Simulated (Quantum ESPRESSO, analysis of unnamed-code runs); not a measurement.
# LiCl (Fm-3m):H_i (+1), modes by finite differences (Quantum ESPRESSO)

Aim: the highest vibrational modes at H_i in LiCl (Fm-3m), charge +1, from forces under small displacements. Model: a cell of 54 host atoms with 1 H put in.

Main program and level: Quantum ESPRESSO 7.5; Quantum ESPRESSO plane-wave DFT, PBE, JTH 2.0 PBE potentials; relaxation and finite-displacement force constants of a defect supercell.

### 1. The structure

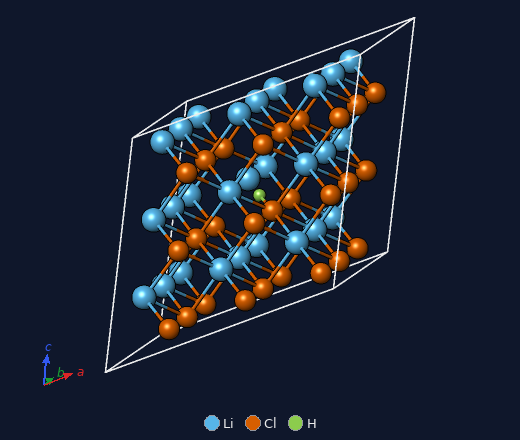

Start, viewed slightly off an axis; lithium blue, chlorine orange, hydrogen green.

The cell holds 55 atoms: 27 Li, 27 Cl and 1 H. Cell: a = 10.911 Å, b = 10.911 Å, c = 10.911 Å, α = 60.0°, β = 60.0°, γ = 60.0°. It derives from LiCl. Nearest the centre at fractional (0.417, 0.583, 0.583): H55 at 0.03 Å, Li35 at 1.29 Å, Cl28 at 1.29 Å, Cl34 at 2.85 Å, Cl16 at 2.85 Å, Li47 at 2.86 Å, Li51 at 2.87 Å, Li29 at 2.88 Å. The cell carries charge +1.

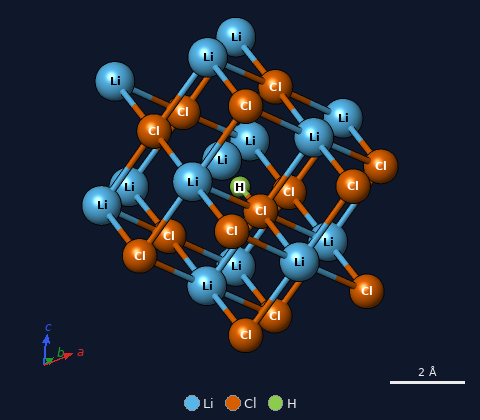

The atoms within 5 Å of the centre.

The host's cell was relaxed beforehand at this level; the supercell's shortest repeat is 10.9 Å, and it is sampled at the zone centre.

### 2. Relaxation

Harmonic modes want a structure without forces; the start is slightly displaced and has no symmetry.

pw.in

```
&CONTROL
  calculation = 'relax'
  prefix = 'pwscf'
  outdir = './tmp'
  pseudo_dir = './pseudo'
  tprnfor = .true.
  disk_io = 'low'
  nstep = 90
  forc_conv_thr = 0.00047
  etot_conv_thr = 0.0001
/
&SYSTEM
  ibrav = 0
  nat = 55
  ntyp = 3
  ecutwfc = 40
  ecutrho = 240
  nbnd = 143
  occupations = 'smearing'
  smearing = 'fd'
  degauss = 0.00073499
  tot_charge = 1
  nosym = .true.
/
&ELECTRONS
  conv_thr = 6d-08
  electron_maxstep = 100
  mixing_beta = 0.5
/
&IONS
  ion_dynamics = 'bfgs'
/
ATOMIC_SPECIES
Li     6.9400 Li.GGA_PBE-JTH.UPF
Cl    35.4500 Cl.GGA_PBE-JTH.UPF
H      1.0080 H.GGA_PBE-JTH.UPF
CELL_PARAMETERS angstrom
   0.0000000000    7.7150124593    7.7150124593
   7.7150124593    0.0000000000    7.7150124593
   7.7150124593    7.7150124593    0.0000000000
ATOMIC_POSITIONS crystal
Li     0.0000227260   -0.0005557216    0.0005581134
Cl     0.1661264289    0.1652788845    0.1663229057
Li     0.0007659078   -0.0017228859    0.3351731541
Cl     0.1680929806    0.1659342343    0.4995260670
Li    -0.0010354495    0.0009785763    0.6658930432
Cl     0.1642391267    0.1682044821    0.8331473690
Li    -0.0011957693    0.3309482885   -0.0013114290
Cl     0.1659267868    0.5012672887    0.1649422994
Li    -0.0027807231    0.3312208179    0.3357506138
Cl     0.1672533484    0.4996336205    0.4993190197
Li     0.0000718049    0.3313590317    0.6656659846
Cl     0.1676992650    0.4973973433    0.8343633991
Li     0.0003240220    0.6652079730    0.0013954630
Cl     0.1669446453    0.8331793631    0.1666034591
Li     0.0025858864    0.6667226880    0.3308954834
Cl     0.1691221534    0.8311099020    0.4992153778
Li     0.0033092753    0.6648394234    0.6672467238
Cl     0.1684655893    0.8326556460    0.8316792897
Li     0.3341160687   -0.0009120624    0.0005450206
Cl     0.5000929481    0.1652600546    0.1693705823
Li     0.3328091821    0.0007715943    0.3329566936
Cl     0.5004002232    0.1658849872    0.4984734631
Li     0.3322862809   -0.0015262314    0.6699403299
Cl     0.4994644785    0.1633284035    0.8351266041
Li     0.3349110021    0.3341996301   -0.0017668200
Cl     0.4986534112    0.5006299809    0.1673770670
Li     0.3346415294    0.3311929449    0.3349872765
Cl     0.5005205750    0.4992446157    0.5001649503
Li     0.3324309002    0.3342133657    0.6654030622
Cl     0.5021997348    0.4990700399    0.8334008556
Li     0.3336761601    0.6656630446    0.0009566805
Cl     0.4995390705    0.8349285105    0.1671170980
Li     0.3332841136    0.6634335765    0.3340565897
Cl     0.5008077671    0.8307758718    0.4986002503
Li     0.3345475057    0.6638354071    0.6698168877
Cl     0.5012855075    0.8330063725    0.8324471848
Li     0.6673208510    0.0007115872   -0.0010545667
Cl     0.8317460727    0.1680999782    0.1662441914
Li     0.6658598640    0.0013119978    0.3320899424
Cl     0.8352997292    0.1650750193    0.4999235558
Li     0.6658899881    0.0005460701    0.6662942317
Cl     0.8345282555    0.1661771998    0.8299386594
Li     0.6678614921    0.3287436401    0.0004512027
Cl     0.8325330322    0.5023148634    0.1658231007
Li     0.6662596964    0.3361689751    0.3307522949
Cl     0.8316015523    0.5011992163    0.5016038391
Li     0.6669420726    0.3351938671    0.6644953098
Cl     0.8330401437    0.4987508141    0.8335269954
Li     0.6672552113    0.6685221932   -0.0030727762
Cl     0.8344350818    0.8322574913    0.1674429222
Li     0.6664795191    0.6657645787    0.3328853194
Cl     0.8326692246    0.8334143159    0.4999344920
Li     0.6688304217    0.6677188316    0.6629341923
Cl     0.8332890681    0.8340334491    0.8313281648
H      0.4136827355    0.5859118435    0.5834902613
K_POINTS gamma
```

Launch:

```bash
$ OMP_NUM_THREADS=1 mpirun -n 4 pw.x -in pw.in > pw.out
```

The program printed:

```text
[shortened: banners, details of potentials and solvers, and blank lines are left out]
     file Li.GGA_PBE-JTH.UPF: wavefunction(s)  1S 2S 0S 2P 0P renormalized
     file Cl.GGA_PBE-JTH.UPF: wavefunction(s)  3S 0S 3P 0P renormalized
     file H.GGA_PBE-JTH.UPF: wavefunction(s)  1S 0S 0P renormalized
     gamma-point specific algorithms are used
     bravais-lattice index     =            0
     lattice parameter (alat)  =      20.6182  a.u.
     unit-cell volume          =    6197.7848 (a.u.)^3
     number of atoms/cell      =           55
     number of atomic types    =            3
     number of electrons       =       270.00
     number of Kohn-Sham states=          143
     kinetic-energy cutoff     =      40.0000  Ry
     charge density cutoff     =     240.0000  Ry
     scf convergence threshold =      6.0E-08
     mixing beta               =       0.5000
     number of iterations used =            8  plain     mixing
     energy convergence thresh.=      1.0E-04
     force convergence thresh. =      4.7E-04
     Exchange-correlation= SLA PW PBX PBC
                           (   1   4   3   4   0   0   0)
     nstep                     =           90
     crystal axes: (cart. coord. in units of alat)
               a(1) = (   0.000000   0.707107   0.707107 )
               a(2) = (   0.707107   0.000000   0.707107 )
               a(3) = (   0.707107   0.707107   0.000000 )
     PseudoPot. # 1 for Li read from file:
     Li.GGA_PBE-JTH.UPF
     Pseudo is Projector augmented-wave + core cor, Zval =  3.0
     Shape of augmentation charge: BESSEL
     PseudoPot. # 2 for Cl read from file:
     Cl.GGA_PBE-JTH.UPF
     Pseudo is Projector augmented-wave + core cor, Zval =  7.0
     Shape of augmentation charge: SINC**2
     PseudoPot. # 3 for H  read from file:
     H.GGA_PBE-JTH.UPF
     Pseudo is Projector augmented-wave + core cor, Zval =  1.0
     Shape of augmentation charge: SINC**2
     atomic species   valence    mass     pseudopotential
     Li                3.00     6.94000     Li( 1.00)
     Cl                7.00    35.45000     Cl( 1.00)
     H                 1.00     1.00800     H ( 1.00)
     No symmetry found
     site n.     atom                  positions (alat units)
         1        Li     tau(   1) = (   0.0000017   0.0004107  -0.0003769  )
         2        Cl     tau(   2) = (   0.2344779   0.2350772   0.2343389  )
         3        Li     tau(   3) = (   0.2357849   0.2375448  -0.0006767  )
         4        Cl     tau(   4) = (   0.4705515   0.4720780   0.2361929  )
[...]
number of k points=     1  Fermi-Dirac smearing, width (Ry)=  0.0007
                       cart. coord. in units 2pi/alat
        k(    1) = (   0.0000000   0.0000000   0.0000000), wk =   2.0000000
     Dense  grid:   194400 G-vectors     FFT dimensions: ( 108, 108, 108)
     Smooth grid:   106024 G-vectors     FFT dimensions: (  90,  90,  90)
     Check: negative core charge=   -0.000009
     starting charge     270.8753, renormalised to     270.0000
     Checking if some PAW data can be deallocated...
     Self-consistent Calculation
     iteration #  1     ecut=    40.00 Ry     beta= 0.50
     total energy              =   -2556.30851754 Ry
     estimated scf accuracy    <       0.96872313 Ry
     iteration #  2     ecut=    40.00 Ry     beta= 0.50
     total energy              =   -2556.46932977 Ry
     estimated scf accuracy    <       0.06089764 Ry
     iteration #  3     ecut=    40.00 Ry     beta= 0.50
     total energy              =   -2556.47847216 Ry
     estimated scf accuracy    <       0.01561642 Ry
[...]
estimated scf accuracy    <       0.00001652 Ry
     iteration #  7     ecut=    40.00 Ry     beta= 0.50
     total energy              =   -2556.46802441 Ry
     estimated scf accuracy    <       0.00000166 Ry
     iteration #  8     ecut=    40.00 Ry     beta= 0.50
     total energy              =   -2556.46802230 Ry
     estimated scf accuracy    <       0.00000046 Ry
     iteration #  9     ecut=    40.00 Ry     beta= 0.50
     End of self-consistent calculation
          k = 0.0000 0.0000 0.0000 ( 13235 PWs)   bands (ev):
   -43.4580 -42.4654 -42.2568 -42.2493 -42.1894 -42.1663 -41.6755 -41.6594
   -41.6454 -41.6076 -41.6013 -41.5990 -41.5983 -41.5979 -41.5972 -41.5959
   -41.5941 -41.5905 -41.5885 -41.5810 -41.5692 -41.5622 -41.5561 -41.5396
   -41.5350 -41.5192 -41.4931 -15.8476 -11.5398 -11.3046 -11.3038 -11.2602
[...]
the Fermi energy is     2.4318 ev
!    total energy              =   -2556.46802184 Ry
     total all-electron energy =     -2556.468022 Ry
     estimated scf accuracy    <       0.00000005 Ry
     smearing contrib. (-TS)   =       0.00000000 Ry
     internal energy E=F+TS    =   -2556.46802184 Ry
     The total energy is F=E-TS. E is the sum of the following terms:
     one-electron contribution =    -295.66448642 Ry
     hartree contribution      =     189.64435706 Ry
     xc contribution           =    -291.38912757 Ry
     ewald contribution        =    -866.17191171 Ry
     one-center paw contrib.   =   -1292.88685320 Ry
     convergence has been achieved in   9 iterations
     Forces acting on atoms (cartesian axes, Ry/au):
     atom    1 type  1   force =     0.00049144    0.00013057   -0.00026159
     atom    2 type  2   force =     0.00226663    0.00029340    0.00077499
     atom    3 type  1   force =    -0.00412261   -0.00550014    0.00003899
     atom    4 type  2   force =    -0.00033858   -0.00104083   -0.00075743
[...]
Total force =     0.280532     Total SCF correction =     0.000198
     BFGS Geometry Optimization
     Energy error            =      7.9E-02 Ry
     Gradient error          =      2.0E-01 Ry/Bohr
     number of scf cycles    =   1
     number of bfgs steps    =   0
     energy             new  =   -2556.4680218420 Ry
     new trust radius        =       0.1956906013 bohr
     new conv_thr            =       0.0000000600 Ry
ATOMIC_POSITIONS (crystal)
Li               0.0000013785       -0.0005523168        0.0005884169
Cl               0.1660853351        0.1653731357        0.1663841242
Li               0.0007200023       -0.0016743058        0.3348418019
Cl               0.1680429206        0.1659323416        0.4995047360
[...]
Check: negative core charge=   -0.000009
     Self-consistent Calculation
[...]
k = 0.0000 0.0000 0.0000 ( 13235 PWs)   bands (ev):
[...]
the Fermi energy is     2.5754 ev
!    total energy              =   -2556.65389492 Ry
[...]
convergence has been achieved in   6 iterations
     Forces acting on atoms (cartesian axes, Ry/au):
[...]
Total force =     0.002114     Total SCF correction =     0.000022
[...]
number of scf cycles    =  61
     number of bfgs steps    =  60
     energy             old  =   -2556.6538786234 Ry
     energy             new  =   -2556.6538949191 Ry
     CASE: energy            _new < energy            _old
     new trust radius        =       0.0068999962 bohr
[...]
ATOMIC_POSITIONS (crystal)
[...]
Self-consistent Calculation
     iteration #  1     ecut=    40.00 Ry     beta= 0.50
     total energy              =   -2556.65390651 Ry
     estimated scf accuracy    <       0.00000288 Ry
     iteration #  2     ecut=    40.00 Ry     beta= 0.50
     total energy              =   -2556.65390730 Ry
     estimated scf accuracy    <       0.00000032 Ry
     iteration #  3     ecut=    40.00 Ry     beta= 0.50
     total energy              =   -2556.65390744 Ry
     estimated scf accuracy    <       0.00000006 Ry
     iteration #  4     ecut=    40.00 Ry     beta= 0.50
     total energy              =   -2556.65390746 Ry
     estimated scf accuracy    <          7.1E-09 Ry
     iteration #  5     ecut=    40.00 Ry     beta= 0.50
     End of self-consistent calculation
          k = 0.0000 0.0000 0.0000 ( 13235 PWs)   bands (ev):
   -41.8695 -41.8606 -41.8402 -41.8273 -41.8188 -41.8140 -41.7634 -41.7418
   -41.7399 -41.7379 -41.7372 -41.7171 -41.7170 -41.7137 -41.7125 -41.6970
   -41.6940 -41.6852 -41.6843 -41.6838 -41.6834 -41.6829 -41.6823 -41.6821
   -41.6814 -41.6425 -41.6413 -12.7512 -11.8106 -11.5570 -11.2636 -11.2340
[...]
the Fermi energy is     2.5751 ev
!    total energy              =   -2556.65390746 Ry
     total all-electron energy =     -2556.653907 Ry
     estimated scf accuracy    <          4.0E-10 Ry
     smearing contrib. (-TS)   =       0.00000000 Ry
     internal energy E=F+TS    =   -2556.65390746 Ry
     The total energy is F=E-TS. E is the sum of the following terms:
     one-electron contribution =    -297.83979209 Ry
     hartree contribution      =     190.95488206 Ry
     xc contribution           =    -291.46274281 Ry
     ewald contribution        =    -865.41440710 Ry
     one-center paw contrib.   =   -1292.89184751 Ry
     convergence has been achieved in   5 iterations
     Forces acting on atoms (cartesian axes, Ry/au):
     atom    1 type  1   force =    -0.00024665    0.00005078    0.00003970
     atom    2 type  2   force =     0.00014402   -0.00011445    0.00014842
     atom    3 type  1   force =    -0.00003580    0.00016591   -0.00007782
     atom    4 type  2   force =     0.00013921   -0.00001423    0.00013682
[...]
Total force =     0.001933     Total SCF correction =     0.000036
     Energy error            =      1.3E-05 Ry
     Gradient error          =      4.6E-04 Ry/Bohr
     bfgs converged in  62 scf cycles and  61 bfgs steps
     (criteria: energy <  1.0E-04 Ry, force <  4.7E-04 Ry/Bohr)
     End of BFGS Geometry Optimization
     Final energy             =   -2556.6539074606 Ry
Begin final coordinates
ATOMIC_POSITIONS (crystal)
Li               0.0003297116       -0.0007642149        0.0013409670
Cl               0.1665648393        0.1585911123        0.1731372703
Li              -0.0103729697        0.0102944985        0.3208935703
Cl               0.1666564586        0.1586458044        0.5037428193
[...]
End final coordinates
   JOB DONE.
```

Run time: 22 min. Hardware: 4 MPI ranks of Arm Neoverse V1, shared host; peak memory 0.85 GiB.

(Continued in part 2 of 2.)

[Logs are printed without paths, hosts, clocks, repeated set-up lines and the standing remarks that a program may print on its own settings, such as how far it seeks lower states.]

[Hosts, paths, dates, database ids (printed as entryN), source tags and the programs' standing remarks are cut or masked in the printed files.]
